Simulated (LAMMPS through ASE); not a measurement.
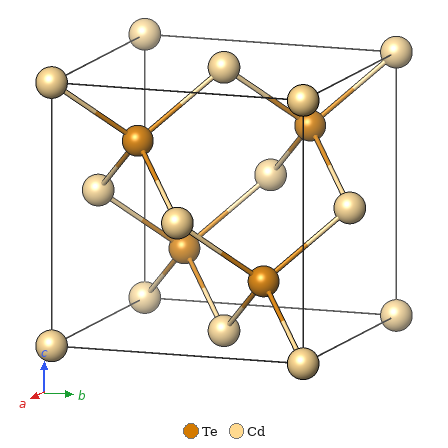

System: CdTe, space group F-43m (No. 216). The picture shows the conventional cell.

The given structure:
```
Te Cd
1.0
     6.41000    0.00000    0.00000
     0.00000    6.41000    0.00000
     0.00000    0.00000    6.41000
Te Cd
4 4
Direct
  0.25000 0.25000 0.25000
  0.25000 0.75000 0.75000
  0.75000 0.75000 0.25000
  0.75000 0.25000 0.75000
  0.00000 0.00000 0.00000
  0.00000 0.50000 0.50000
  0.50000 0.00000 0.50000
  0.50000 0.50000 0.00000
```

Calculation (LAMMPS through ASE ASE 3.29.0, LAMMPS 22 Jul 2025 update 4): interatomic potential or force field; energies at scaled volumes of the given cell, shape and fractions fixed unless a setting frees them, counted from the fit's minimum, third-order Birch-Murnaghan fit.

- method: analytic-bond-order
- potentials: CdTeSe.bop.table

What does the calculation give for the energy against volume? The volume takes the values 32.73, 33.07, 33.41, 33.75, 34.09, 34.43, 34.77, 35.11, 35.45 Å³/atom.

A third-order Birch–Murnaghan fit gives V0 = 34.09 Å³/atom, B0 = 37 GPa and B′ = 4.1. The energy is 6.73 meV/atom at volume 32.73 Å³/atom and 5.89 meV/atom at 35.45 Å³/atom; the lowest computed point is at volume 34.09 Å³/atom (0.00 meV/atom).

```
volume (Å³/atom)  energy (meV/atom)
           32.73               6.73
           33.07               3.72
           33.41               1.62
           33.75               0.40
           34.09               0.00
           34.43               0.39
           34.77               1.52
           35.11               3.37
           35.45               5.89
```

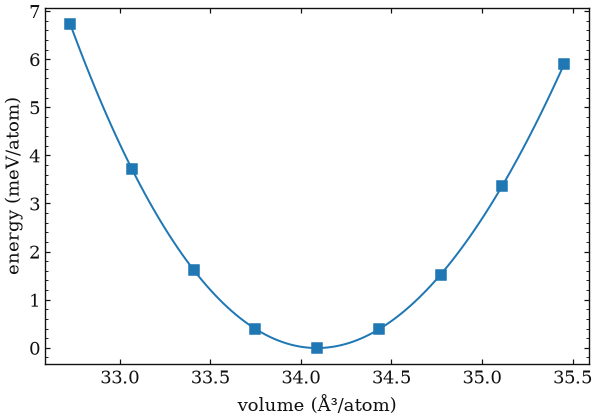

The LAMMPS through ASE run behind this took 1.4 s on one thread of Intel Xeon Platinum 8488C (Sapphire Rapids). The host was shared, so the time is rough.
